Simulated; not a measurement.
# Formation energy of Sr_i in SrCl₂

A Sr interstitial, placed in a void with 5 neighbours (Sr_i) in SrCl₂ (Fm3̄m), in a supercell of 54 atoms. The total energies were computed with PBEsol. Formation energies are given with chemical potentials of the pure elements. For Sr this is the Sr-rich limit, where the defect costs the least; under Cl-rich conditions every energy is 7.73 eV higher. Each straight piece belongs to one charge state, whose charge is the slope; dots mark the transition levels.

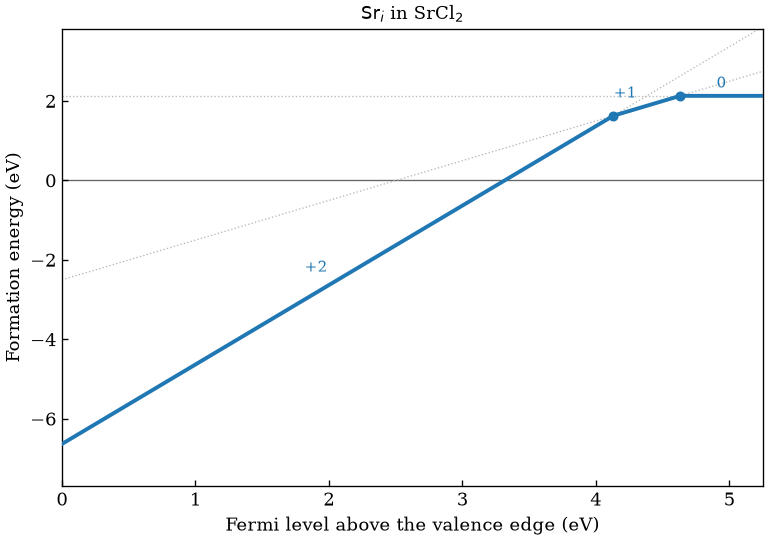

As the Fermi level rises through the gap, the lowest state goes +2 → +1 → 0. The transition levels are ε(+2/+1) = 4.13 eV and ε(+1/0) = 4.63 eV above the valence edge. The formation energy is negative below about 3.3 eV; the crystal would take up the defect until the Fermi level leaves that range.

Charge states from +2 to −1 were run. In charge state −1 carriers would sit in a band of the host, so it is left out. Only this site was run; in some charge states another one may be lower. The corrections for finite cell size reach 1.25 eV. The gap of 5.25 eV is that of PBEsol, which is as a rule too small; with a hybrid functional levels can move by an eV or more too.

Measured cost of this study's runs, whether or not they are used above, all on 4 threads of Intel Xeon Platinum 8488C (Sapphire Rapids), shared host:

| run | level | formula | atoms | charge | k-mesh | cutoff | runs | wall time |
| --- | --- | --- | --- | --- | --- | --- | --- | --- |
| relaxation of atoms | PBEsol, spin-polarised | Sr19Cl36 | 55 | -1 | 1×1×1 | 420 eV | 1 | 4.5 min |
| relaxation of atoms | PBEsol | Sr19Cl36 | 55 | 0 | 1×1×1 | 420 eV | 1 | 98 s |
| relaxation of atoms | PBEsol, spin-polarised | Sr19Cl36 | 55 | +1 | 1×1×1 | 420 eV | 1 | 2.5 min |
| relaxation of atoms | PBEsol | Sr19Cl36 | 55 | +2 | 1×1×1 | 420 eV | 1 | 57 s |
| relaxation of atoms | PBEsol, spin-polarised | Sr19Cl36 | 55 | 0 | 1×1×1 | 420 eV | 1 | 2.4 min |
| relaxation of atoms | PBEsol | SrCl2 | 27 | 0 | 2×1×1 | 420 eV | 1 | 4.5 s |
| SCF and bands | PBEsol | SrCl2 | 3 | 0 | 7×7×7 | 420 eV | 2 | 0.94 s each |
| SCF and fields at the nuclei, from a saved state | PBEsol, spin-polarised | Sr19Cl36 | 55 | -1 | 2×2×2 | 420 eV | 1 | 3.5 min |
| SCF, from a saved state | PBEsol | Sr19Cl36 | 55 | 0 | 2×2×2 | 420 eV | 4 | 95 s to 1.9 min each |
| SCF and fields at the nuclei, from a saved state | PBEsol, spin-polarised | Sr19Cl36 | 55 | +1 | 2×2×2 | 420 eV | 1 | 2.3 min |
| SCF, from a saved state | PBEsol | Sr19Cl36 | 55 | +2 | 2×2×2 | 420 eV | 1 | 60 s |
| SCF and fields at the nuclei, from a saved state | PBEsol, spin-polarised | Sr19Cl36 | 55 | 0 | 2×2×2 | 420 eV | 1 | 2.2 min |
| SCF | PBEsol | SrCl2 | 27 | 0 | 4×2×2 | 420 eV | 1 | 9.1 s |
| place-levels (post-processing) | PBEsol | Sr19Cl36 | 55 | 0 | – | – | 1 | 0.42 s |

Each time is that of one step. Some steps read the files of earlier runs, which need not all be listed here.
